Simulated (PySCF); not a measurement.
# HCl: core binding energies at several levels of theory

Aim: compute the core binding energies of HCl (`Cl`) at several levels, and see how far they spread and what each costs.

The runs use PySCF 2.14.0, with density-fitted response routines of our own; the level of theory stands in each step. All values are computed, except where a source is named. Atoms count from 0, in the outputs and in this text.

**The experiment to reproduce.**

Zheng, Zhang, Jin, Southworth, Cheng, Phys. Chem. Chem. Phys. 2022, 24, 13587 reports, for the gas: Cl1s binding energy of Cl0 2829.8 eV.

The runs below are set against these values where they give the same quantity.

## 1. The molecule as given

2 atoms, charge 0, multiplicity 1; geometry from: GFN2-xTB. The atoms were then displaced at random by about 0.01 Å, so the start is not that level's minimum.

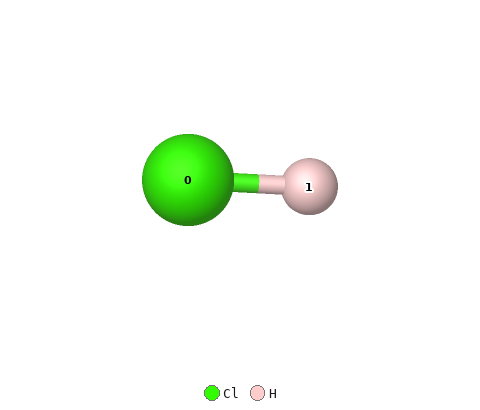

The starting geometry (chlorine green, hydrogen pink), atoms numbered; sticks join atoms by distance.

## 2. Optimising the geometry at PBE0-D3(BJ)/def2-SVP

The job: settings as JSON, then the geometry in Å.

```
{"job": {"xc": "PBE0", "basis": "def2-SVP", "d3": "d3bj", "grid": 1, "shake": 0.01, "kind": "geom"}, "charge": 0, "multiplicity": 1}
Cl     0.660350    -0.028340     0.001210
H     -0.642860    -0.000470    -0.013340
```

Launch:

```bash
OMP_NUM_THREADS=1 python probes_run.py task.json out
```

One launch serves the whole session: the jobs run in the order shown.

What it wrote:

```text
step   0  E = -460.50220037  max force = 0.011135
step   1  E = -460.49784880  max force = 0.059282
step   2  E = -460.50178081  max force = 0.019899
step   3  E = -460.50237566  max force = 0.003633
step   4  E = -460.50239808  max force = 0.000290
step   5  E = -460.50239823  max force = 0.000009
optimisation converged
```

Run time: 2.1 s. Hardware: 1 thread of Arm Neoverse N1, shared host; peak memory 0.23 GiB.

Step by step: (the energy doesn't fall at every step)

```tsv
step	energy from step 0 (eV)	largest force component (eV/Å)
0	0.0000	0.5726
1	0.1184	3.0484
2	0.0114	1.0232
3	-0.0048	0.1868
4	-0.0054	0.0149
5	-0.0054	0.0005
```

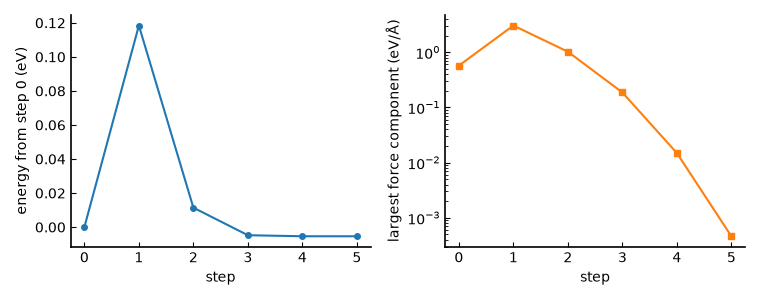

Energy and force, step by step.

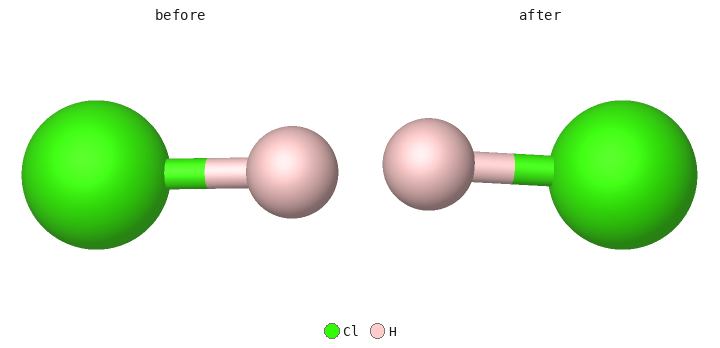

Before and after, at one scale.

The bond:

```tsv
bond	before (Å)	after (Å)	change (Å)
Cl0–H1	1.304	1.285	-0.018
```

The end geometry stands in the next job.

```tsv
at the end point	value
point group (found at 0.08 Å tolerance)	Cinfv
rotational constants (GHz, main isotopes)	312.3, 312.3
dipole moment (D)	1.38
```

## 3. Core holes by ΔSCF: SCAN, X2C

The job: settings as JSON, then the geometry in Å.

```
{"job": {"kind": "xps"}, "charge": 0, "multiplicity": 1}
Cl    -0.582746    -0.255830     0.062786
H      0.600321     0.227023    -0.074915
```

Method: delta-SCF UKS SCAN, pcX-2 on the ionised atom, pcseg-1 elsewhere, spin-free X2C.

What it wrote:

```text
ground state, core basis on atom 0 (Cl), 65 functions
  cycle   1  E = -462.28295585  |g| = 2.30e-01
  cycle   2  E = -462.28102829  |g| = 2.59e-01
  cycle   3  E = -462.29413664  |g| = 1.87e-02
  cycle   4  E = -462.29415866  |g| = 7.52e-03
  cycle   5  E = -462.29416647  |g| = 2.70e-03
  cycle   6  E = -462.29416892  |g| = 2.36e-04
  E(ground) = -462.28045495 Eh
hole in Cl 1s of atom 0
  cycle   1  E = -357.08291573  |g| = 5.47e+00
  cycle   2  E = -357.83254331  |g| = 1.99e+00
  cycle   3  E = -358.22294221  |g| = 4.53e-01
  cycle   4  E = -358.27694858  |g| = 1.35e-01
  cycle   5  E = -358.28465780  |g| = 3.52e-02
  cycle   6  E = -358.28507068  |g| = 8.47e-03
  cycle   7  E = -358.28509534  |g| = 1.73e-03
  cycle   8  E = -358.28509657  |g| = 6.25e-04
  cycle   9  E = -358.28509642  |g| = 1.13e-04
  E(ion) = -358.27988383 Eh   <S^2> = 0.7525   hole on atom = 1.000   binding energy = 2830.000 eV
hole in Cl 2p of atom 0
  cycle   1  E = -454.21780067  |g| = 1.69e+00
  cycle   2  E = -454.41948368  |g| = 1.07e+00
  cycle   3  E = -454.63847651  |g| = 1.09e-01
  cycle   4  E = -454.64121437  |g| = 6.57e-02
  cycle   5  E = -454.64294090  |g| = 1.17e-02
  cycle   6  E = -454.64298693  |g| = 2.57e-03
  cycle   7  E = -454.64299064  |g| = 6.88e-04
  cycle   8  E = -454.64299114  |g| = 1.14e-04
  E(ion) = -454.63667255 Eh   <S^2> = 0.7514   hole on atom = 1.001   binding energy = 207.998 eV
  2p3/2 = 207.386 eV   2p1/2 = 209.041 eV
```

It took 1.8 s on 1 thread of Arm Neoverse N1, shared host; peak memory 0.24 GiB.

The holes in one table. −ε is the ground-state orbital energy:

```tsv
hole	stands for	environment	ΔSCF (eV; 2p as the shell's mean)	−ε (eV)	⟨S²⟩	measured (eV)
Cl1s on Cl0	Cl0	chlorine bonded to H	2830.00	2763.9	0.753	2829.80
Cl2p on Cl0	Cl0	chlorine bonded to H	207.94	193.7	0.751	–
```

Measured: gas; Zheng, Zhang, Jin, Southworth, Cheng, Phys. Chem. Chem. Phys. 2022, 24, 13587.

With the spin-orbit splitting: Cl0 2p3/2 207.39, 2p1/2 209.04 eV. The table gives each 2p level as the mean over the whole 2p shell (two parts 2p3/2, one part 2p1/2), which differs a little from the single hole in the log.

## 4. X-ray photoelectron lines: r2SCAN, X2C

The job: settings as JSON, then the geometry in Å.

```
{"job": {"kind": "xps", "xc": "r2SCAN"}, "charge": 0, "multiplicity": 1}
Cl    -0.582746    -0.255830     0.062786
H      0.600321     0.227023    -0.074915
```

Method: delta-SCF UKS r2SCAN, pcX-2 on the ionised atom, pcseg-1 elsewhere, spin-free X2C.

What it wrote:

```text
ground state, core basis on atom 0 (Cl), 65 functions
  cycle   1  E = -462.20113765  |g| = 2.30e-01
  cycle   2  E = -462.20036913  |g| = 2.32e-01
  cycle   3  E = -462.21240387  |g| = 2.19e-02
  cycle   4  E = -462.21246136  |g| = 8.32e-03
  cycle   5  E = -462.21247512  |g| = 1.93e-03
  cycle   6  E = -462.21247573  |g| = 6.06e-05
  E(ground) = -462.21348635 Eh
hole in Cl 1s of atom 0
  cycle   1  E = -357.03075454  |g| = 5.46e+00
  cycle   2  E = -357.75925849  |g| = 1.99e+00
  cycle   3  E = -358.17042873  |g| = 4.47e-01
  cycle   4  E = -358.22178742  |g| = 1.42e-01
  cycle   5  E = -358.23109906  |g| = 2.82e-02
  cycle   6  E = -358.23140758  |g| = 3.14e-03
  cycle   7  E = -358.23141036  |g| = 1.34e-04
  E(ion) = -358.23118785 Eh   <S^2> = 0.7515   hole on atom = 1.000   binding energy = 2829.502 eV
hole in Cl 2p of atom 0
  cycle   1  E = -454.14488101  |g| = 1.64e+00
  cycle   2  E = -454.34150484  |g| = 1.05e+00
  cycle   3  E = -454.56530962  |g| = 9.41e-02
  cycle   4  E = -454.56747597  |g| = 6.50e-02
  cycle   5  E = -454.56932365  |g| = 6.62e-03
  cycle   6  E = -454.56933781  |g| = 1.27e-03
  cycle   7  E = -454.56933856  |g| = 2.30e-04
  E(ion) = -454.56972158 Eh   <S^2> = 0.7524   hole on atom = 1.001   binding energy = 207.997 eV
  2p3/2 = 207.270 eV   2p1/2 = 208.935 eV
```

Wall time 1.7 s (1 thread of Arm Neoverse N1, shared host); peak memory 0.24 GiB.

The holes in one table. −ε is the ground-state orbital energy:

```tsv
hole	stands for	environment	ΔSCF (eV; 2p as the shell's mean)	−ε (eV)	⟨S²⟩	measured (eV)
Cl1s on Cl0	Cl0	chlorine bonded to H	2829.50	2763.2	0.751	2829.80
Cl2p on Cl0	Cl0	chlorine bonded to H	207.83	193.5	0.752	–
```

Measured: gas; Zheng, Zhang, Jin, Southworth, Cheng, Phys. Chem. Chem. Phys. 2022, 24, 13587.

With the spin-orbit splitting: Cl0 2p3/2 207.27, 2p1/2 208.94 eV. The table gives each 2p level as the mean over the whole 2p shell (two parts 2p3/2, one part 2p1/2), which differs a little from the single hole in the log.

## 5. Core-electron binding energies: B3LYP, X2C

The job: settings as JSON, then the geometry in Å.

```
{"job": {"kind": "xps", "xc": "B3LYP"}, "charge": 0, "multiplicity": 1}
Cl    -0.582746    -0.255830     0.062786
H      0.600321     0.227023    -0.074915
```

With the program's defaults for keys left out, this is: delta-SCF UKS B3LYP, pcX-2 on the ionised atom, pcseg-1 elsewhere, spin-free X2C.

What it wrote:

```text
ground state, core basis on atom 0 (Cl), 65 functions
  cycle   1  E = -462.25310282  |g| = 2.24e-01
  cycle   2  E = -462.25465346  |g| = 2.41e-01
  cycle   3  E = -462.26721144  |g| = 1.18e-02
  cycle   4  E = -462.26723546  |g| = 1.71e-03
  cycle   5  E = -462.26723519  |g| = 7.46e-04
  cycle   6  E = -462.26723452  |g| = 7.13e-05
  E(ground) = -462.26723391 Eh
hole in Cl 1s of atom 0
  cycle   1  E = -357.14532452  |g| = 5.51e+00
  cycle   2  E = -357.88970167  |g| = 1.99e+00
  cycle   3  E = -358.29685459  |g| = 4.35e-01
  cycle   4  E = -358.34673863  |g| = 1.10e-01
  cycle   5  E = -358.35188695  |g| = 1.90e-02
  cycle   6  E = -358.35202285  |g| = 1.90e-03
  cycle   7  E = -358.35202416  |g| = 1.39e-04
  E(ion) = -358.35202515 Eh   <S^2> = 0.7511   hole on atom = 1.000   binding energy = 2827.677 eV
hole in Cl 2p of atom 0
  cycle   1  E = -454.21028863  |g| = 1.65e+00
  cycle   2  E = -454.41565863  |g| = 1.04e+00
  cycle   3  E = -454.63049612  |g| = 7.14e-02
  cycle   4  E = -454.63204403  |g| = 4.28e-02
  cycle   5  E = -454.63280116  |g| = 4.78e-03
  cycle   6  E = -454.63280968  |g| = 7.29e-04
  cycle   7  E = -454.63281016  |g| = 1.83e-04
  E(ion) = -454.63281123 Eh   <S^2> = 0.7524   hole on atom = 1.001   binding energy = 207.743 eV
  2p3/2 = 207.030 eV   2p1/2 = 208.688 eV
```

It took 1.9 s on 1 thread of Arm Neoverse N1, shared host; peak memory 0.25 GiB.

Binding energies by hole, beside the orbital energy of the ground state; the difference holds orbital relaxation and, for a density functional, its self-interaction error:

```tsv
hole	stands for	environment	ΔSCF (eV; 2p as the shell's mean)	−ε (eV)	⟨S²⟩	measured (eV)
Cl1s on Cl0	Cl0	chlorine bonded to H	2827.68	2772.4	0.751	2829.80
Cl2p on Cl0	Cl0	chlorine bonded to H	207.58	196.5	0.752	–
```

Measured: gas; Zheng, Zhang, Jin, Southworth, Cheng, Phys. Chem. Chem. Phys. 2022, 24, 13587.

With the spin-orbit splitting: Cl0 2p3/2 207.03, 2p1/2 208.69 eV. The table gives each 2p level as the mean over the whole 2p shell (two parts 2p3/2, one part 2p1/2), which differs a little from the single hole in the log.

## 6. X-ray photoelectron lines: PBE0, X2C

The job: settings as JSON, then the geometry in Å.

```
{"job": {"kind": "xps", "xc": "PBE0"}, "charge": 0, "multiplicity": 1}
Cl    -0.582746    -0.255830     0.062786
H      0.600321     0.227023    -0.074915
```

With the program's defaults for keys left out, this is: delta-SCF UKS PBE0, pcX-2 on the ionised atom, pcseg-1 elsewhere, spin-free X2C.

What it wrote:

```text
ground state, core basis on atom 0 (Cl), 65 functions
  cycle   1  E = -462.08077871  |g| = 2.17e-01
  cycle   2  E = -462.08458226  |g| = 2.10e-01
  cycle   3  E = -462.09427666  |g| = 1.17e-02
  cycle   4  E = -462.09429383  |g| = 1.86e-03
  cycle   5  E = -462.09429291  |g| = 8.65e-04
  cycle   6  E = -462.09429431  |g| = 6.52e-05
  E(ground) = -462.09429279 Eh
hole in Cl 1s of atom 0
  cycle   1  E = -356.99719723  |g| = 5.51e+00
  cycle   2  E = -357.80862200  |g| = 1.87e+00
  cycle   3  E = -358.16660862  |g| = 3.68e-01
  cycle   4  E = -358.20121970  |g| = 9.01e-02
  cycle   5  E = -358.20462223  |g| = 1.52e-02
  cycle   6  E = -358.20470588  |g| = 1.41e-03
  cycle   7  E = -358.20470735  |g| = 1.43e-04
  E(ion) = -358.20470350 Eh   <S^2> = 0.7512   hole on atom = 1.000   binding energy = 2826.980 eV
hole in Cl 2p of atom 0
  cycle   1  E = -454.04666961  |g| = 1.64e+00
  cycle   2  E = -454.28810828  |g| = 9.70e-01
  cycle   3  E = -454.46784539  |g| = 5.94e-02
  cycle   4  E = -454.46889706  |g| = 3.78e-02
  cycle   5  E = -454.46947361  |g| = 3.59e-03
  cycle   6  E = -454.46948125  |g| = 7.83e-04
  cycle   7  E = -454.46948120  |g| = 1.95e-04
  E(ion) = -454.46947402 Eh   <S^2> = 0.7528   hole on atom = 1.001   binding energy = 207.482 eV
  2p3/2 = 206.775 eV   2p1/2 = 208.428 eV
```

Run time: 1.7 s. Hardware: 1 thread of Arm Neoverse N1, shared host; peak memory 0.25 GiB.

The holes in one table. −ε is the ground-state orbital energy:

```tsv
hole	stands for	environment	ΔSCF (eV; 2p as the shell's mean)	−ε (eV)	⟨S²⟩	measured (eV)
Cl1s on Cl0	Cl0	chlorine bonded to H	2826.98	2777.3	0.751	2829.80
Cl2p on Cl0	Cl0	chlorine bonded to H	207.33	197.8	0.753	–
```

Measured: gas; Zheng, Zhang, Jin, Southworth, Cheng, Phys. Chem. Chem. Phys. 2022, 24, 13587.

With the spin-orbit splitting: Cl0 2p3/2 206.78, 2p1/2 208.43 eV. The table gives each 2p level as the mean over the whole 2p shell (two parts 2p3/2, one part 2p1/2), which differs a little from the single hole in the log.

## 7. X-ray photoelectron lines: PBE, X2C

The job: settings as JSON, then the geometry in Å.

```
{"job": {"kind": "xps", "xc": "PBE"}, "charge": 0, "multiplicity": 1}
Cl    -0.582746    -0.255830     0.062786
H      0.600321     0.227023    -0.074915
```

With the program's defaults for keys left out, this is: delta-SCF UKS PBE, pcX-2 on the ionised atom, pcseg-1 elsewhere, spin-free X2C.

What it wrote:

```text
ground state, core basis on atom 0 (Cl), 65 functions
  cycle   1  E = -462.04688658  |g| = 2.31e-01
  cycle   2  E = -462.04017766  |g| = 3.02e-01
  cycle   3  E = -462.06107799  |g| = 1.77e-02
  cycle   4  E = -462.06111747  |g| = 7.72e-03
  cycle   5  E = -462.06112705  |g| = 2.30e-03
  cycle   6  E = -462.06112914  |g| = 4.81e-05
  E(ground) = -462.06112740 Eh
hole in Cl 1s of atom 0
  cycle   1  E = -357.00931768  |g| = 5.55e+00
  cycle   2  E = -357.61952755  |g| = 2.21e+00
  cycle   3  E = -358.11263119  |g| = 5.87e-01
  cycle   4  E = -358.20792589  |g| = 1.87e-01
  cycle   5  E = -358.22434613  |g| = 4.12e-02
  cycle   6  E = -358.22502785  |g| = 4.62e-03
  cycle   7  E = -358.22503577  |g| = 1.92e-04
  E(ion) = -358.22503261 Eh   <S^2> = 0.7509   hole on atom = 1.000   binding energy = 2825.524 eV
hole in Cl 2p of atom 0
  cycle   1  E = -454.02574892  |g| = 1.65e+00
  cycle   2  E = -454.15178339  |g| = 1.19e+00
  cycle   3  E = -454.44403840  |g| = 1.16e-01
  cycle   4  E = -454.44779333  |g| = 7.61e-02
  cycle   5  E = -454.45038761  |g| = 9.79e-03
  cycle   6  E = -454.45042155  |g| = 8.15e-04
  cycle   7  E = -454.45042169  |g| = 8.80e-05
  E(ion) = -454.45041442 Eh   <S^2> = 0.7516   hole on atom = 1.001   binding energy = 207.098 eV
  2p3/2 = 206.347 eV   2p1/2 = 208.019 eV
```

It took 1.4 s on 1 thread of Arm Neoverse N1, shared host; peak memory 0.25 GiB.

The holes in one table. −ε is the ground-state orbital energy:

```tsv
hole	stands for	environment	ΔSCF (eV; 2p as the shell's mean)	−ε (eV)	⟨S²⟩	measured (eV)
Cl1s on Cl0	Cl0	chlorine bonded to H	2825.52	2748.7	0.751	2829.80
Cl2p on Cl0	Cl0	chlorine bonded to H	206.90	190.4	0.752	–
```

Measured: gas; Zheng, Zhang, Jin, Southworth, Cheng, Phys. Chem. Chem. Phys. 2022, 24, 13587.

With the spin-orbit splitting: Cl0 2p3/2 206.35, 2p1/2 208.02 eV. The table gives each 2p level as the mean over the whole 2p shell (two parts 2p3/2, one part 2p1/2), which differs a little from the single hole in the log.

## 8. Core-electron binding energies: TPSS, X2C

The job: settings as JSON, then the geometry in Å.

```
{"job": {"kind": "xps", "xc": "TPSS"}, "charge": 0, "multiplicity": 1}
Cl    -0.582746    -0.255830     0.062786
H      0.600321     0.227023    -0.074915
```

Level: delta-SCF UKS TPSS, pcX-2 on the ionised atom, pcseg-1 elsewhere, spin-free X2C.

What it wrote:

```text
ground state, core basis on atom 0 (Cl), 65 functions
  cycle   1  E = -462.25360803  |g| = 2.60e-01
  cycle   2  E = -462.25044508  |g| = 2.68e-01
  cycle   3  E = -462.26661089  |g| = 3.07e-02
  cycle   4  E = -462.26672196  |g| = 1.02e-02
  cycle   5  E = -462.26674204  |g| = 2.77e-03
  cycle   6  E = -462.26674354  |g| = 3.96e-05
  E(ground) = -462.26677858 Eh
hole in Cl 1s of atom 0
  cycle   1  E = -357.11588336  |g| = 5.54e+00
  cycle   2  E = -357.78925344  |g| = 2.12e+00
  cycle   3  E = -358.24168808  |g| = 5.23e-01
  cycle   4  E = -358.31584705  |g| = 1.70e-01
  cycle   5  E = -358.32904721  |g| = 3.56e-02
  cycle   6  E = -358.32954274  |g| = 3.49e-03
  cycle   7  E = -358.32954717  |g| = 1.86e-04
  E(ion) = -358.32954149 Eh   <S^2> = 0.7510   hole on atom = 1.000   binding energy = 2828.276 eV
hole in Cl 2p of atom 0
  cycle   1  E = -454.23121147  |g| = 1.65e+00
  cycle   2  E = -454.39458945  |g| = 1.12e+00
  cycle   3  E = -454.65075420  |g| = 1.03e-01
  cycle   4  E = -454.65366819  |g| = 7.07e-02
  cycle   5  E = -454.65585593  |g| = 8.21e-03
  cycle   6  E = -454.65588165  |g| = 7.77e-04
  cycle   7  E = -454.65588063  |g| = 1.64e-04
  E(ion) = -454.65589141 Eh   <S^2> = 0.7519   hole on atom = 1.001   binding energy = 207.103 eV
  2p3/2 = 206.354 eV   2p1/2 = 208.023 eV
```

Run time: 1.9 s. Hardware: 1 thread of Arm Neoverse N1, shared host; peak memory 0.25 GiB.

Binding energies by hole, beside the orbital energy of the ground state; the difference holds orbital relaxation and, for a density functional, its self-interaction error:

```tsv
hole	stands for	environment	ΔSCF (eV; 2p as the shell's mean)	−ε (eV)	⟨S²⟩	measured (eV)
Cl1s on Cl0	Cl0	chlorine bonded to H	2828.28	2757.6	0.751	2829.80
Cl2p on Cl0	Cl0	chlorine bonded to H	206.91	191.1	0.752	–
```

Measured: gas; Zheng, Zhang, Jin, Southworth, Cheng, Phys. Chem. Chem. Phys. 2022, 24, 13587.

With the spin-orbit splitting: Cl0 2p3/2 206.35, 2p1/2 208.02 eV. The table gives each 2p level as the mean over the whole 2p shell (two parts 2p3/2, one part 2p1/2), which differs a little from the single hole in the log.

## 9. Core-electron binding energies: HF, X2C

The job: settings as JSON, then the geometry in Å.

```
{"job": {"kind": "xps", "xc": "HF"}, "charge": 0, "multiplicity": 1}
Cl    -0.582746    -0.255830     0.062786
H      0.600321     0.227023    -0.074915
```

Method: delta-SCF UKS HF, pcX-2 on the ionised atom, pcseg-1 elsewhere, spin-free X2C.

What it wrote:

```text
ground state, core basis on atom 0 (Cl), 65 functions
  cycle   1  E = -461.49913602  |g| = 2.23e-01
  cycle   2  E = -461.51501146  |g| = 9.05e-02
  cycle   3  E = -461.51657166  |g| = 1.84e-02
  cycle   4  E = -461.51675715  |g| = 5.66e-03
  cycle   5  E = -461.51677484  |g| = 1.02e-03
  cycle   6  E = -461.51677531  |g| = 1.90e-04
  E(ground) = -461.51677531 Eh
hole in Cl 1s of atom 0
  cycle   1  E = -356.29417580  |g| = 5.41e+00
  cycle   2  E = -357.37652814  |g| = 1.12e+00
  cycle   3  E = -357.47505638  |g| = 9.17e-02
  cycle   4  E = -357.47627587  |g| = 1.04e-02
  cycle   5  E = -357.47631319  |g| = 2.91e-03
  cycle   6  E = -357.47632107  |g| = 1.39e-03
  cycle   7  E = -357.47632446  |g| = 6.00e-04
  cycle   8  E = -357.47632529  |g| = 2.09e-04
  E(ion) = -357.47632529 Eh   <S^2> = 0.7528   hole on atom = 1.000   binding energy = 2831.085 eV
hole in Cl 2p of atom 0
  cycle   1  E = -453.47597467  |g| = 1.62e+00
  cycle   2  E = -453.85723397  |g| = 5.23e-01
  cycle   3  E = -453.89282274  |g| = 2.65e-02
  cycle   4  E = -453.89324580  |g| = 1.10e-02
  cycle   5  E = -453.89338994  |g| = 6.50e-03
  cycle   6  E = -453.89347718  |g| = 2.68e-03
  cycle   7  E = -453.89349528  |g| = 6.19e-04
  cycle   8  E = -453.89349592  |g| = 1.61e-04
  E(ion) = -453.89349592 Eh   <S^2> = 0.7628   hole on atom = 1.001   binding energy = 207.440 eV
  2p3/2 = 206.870 eV   2p1/2 = 208.476 eV
```

Wall time 1 s (1 thread of Arm Neoverse N1, shared host); peak memory 0.25 GiB.

The holes in one table. −ε is the ground-state orbital energy:

```tsv
hole	stands for	environment	ΔSCF (eV; 2p as the shell's mean)	−ε (eV)	⟨S²⟩	measured (eV)
Cl1s on Cl0	Cl0	chlorine bonded to H	2831.08	2863.2	0.753	2829.80
Cl2p on Cl0	Cl0	chlorine bonded to H	207.41	218.8	0.763	–
```

Measured: gas; Zheng, Zhang, Jin, Southworth, Cheng, Phys. Chem. Chem. Phys. 2022, 24, 13587.

With the spin-orbit splitting: Cl0 2p3/2 206.87, 2p1/2 208.48 eV. The table gives each 2p level as the mean over the whole 2p shell (two parts 2p3/2, one part 2p1/2), which differs a little from the single hole in the log.

## 10. X-ray photoelectron lines: CAM-B3LYP, X2C

The job: settings as JSON, then the geometry in Å.

```
{"job": {"kind": "xps", "xc": "CAM-B3LYP"}, "charge": 0, "multiplicity": 1}
Cl    -0.582746    -0.255830     0.062786
H      0.600321     0.227023    -0.074915
```

With the program's defaults for keys left out, this is: delta-SCF UKS CAM-B3LYP, pcX-2 on the ionised atom, pcseg-1 elsewhere, spin-free X2C.

What it wrote:

```text
ground state, core basis on atom 0 (Cl), 65 functions
  cycle   1  E = -462.24862719  |g| = 2.34e-01
  cycle   2  E = -462.25833620  |g| = 1.85e-01
  cycle   3  E = -462.26477898  |g| = 1.20e-02
  cycle   4  E = -462.26480152  |g| = 2.66e-03
  cycle   5  E = -462.26480389  |g| = 6.91e-04
  cycle   6  E = -462.26480353  |g| = 1.81e-04
  E(ground) = -462.26480006 Eh
hole in Cl 1s of atom 0
  cycle   1  E = -357.12181541  |g| = 5.52e+00
  cycle   2  E = -357.98706935  |g| = 1.85e+00
  cycle   3  E = -358.30942811  |g| = 2.94e-01
  cycle   4  E = -358.32788639  |g| = 5.30e-02
  cycle   5  E = -358.32886756  |g| = 6.60e-03
  cycle   6  E = -358.32888336  |g| = 9.33e-04
  cycle   7  E = -358.32888338  |g| = 1.93e-04
  E(ion) = -358.32888329 Eh   <S^2> = 0.7511   hole on atom = 1.000   binding energy = 2828.240 eV
hole in Cl 2p of atom 0
  cycle   1  E = -454.21124657  |g| = 1.65e+00
  cycle   2  E = -454.48969465  |g| = 9.26e-01
  cycle   3  E = -454.63301426  |g| = 2.96e-02
  cycle   4  E = -454.63328709  |g| = 1.90e-02
  cycle   5  E = -454.63341811  |g| = 2.07e-03
  cycle   6  E = -454.63342273  |g| = 8.87e-04
  cycle   7  E = -454.63342416  |g| = 2.07e-04
  E(ion) = -454.63342229 Eh   <S^2> = 0.7524   hole on atom = 1.001   binding energy = 207.660 eV
  2p3/2 = 206.946 eV   2p1/2 = 208.604 eV
```

It took 2.1 s on 1 thread of Arm Neoverse N1, shared host; peak memory 0.25 GiB.

Binding energies by hole, beside the orbital energy of the ground state; the difference holds orbital relaxation and, for a density functional, its self-interaction error:

```tsv
hole	stands for	environment	ΔSCF (eV; 2p as the shell's mean)	−ε (eV)	⟨S²⟩	measured (eV)
Cl1s on Cl0	Cl0	chlorine bonded to H	2828.24	2774.2	0.751	2829.80
Cl2p on Cl0	Cl0	chlorine bonded to H	207.50	198.5	0.752	–
```

Measured: gas; Zheng, Zhang, Jin, Southworth, Cheng, Phys. Chem. Chem. Phys. 2022, 24, 13587.

With the spin-orbit splitting: Cl0 2p3/2 206.95, 2p1/2 208.60 eV. The table gives each 2p level as the mean over the whole 2p shell (two parts 2p3/2, one part 2p1/2), which differs a little from the single hole in the log.

(Part 1 of 2 ends here.)
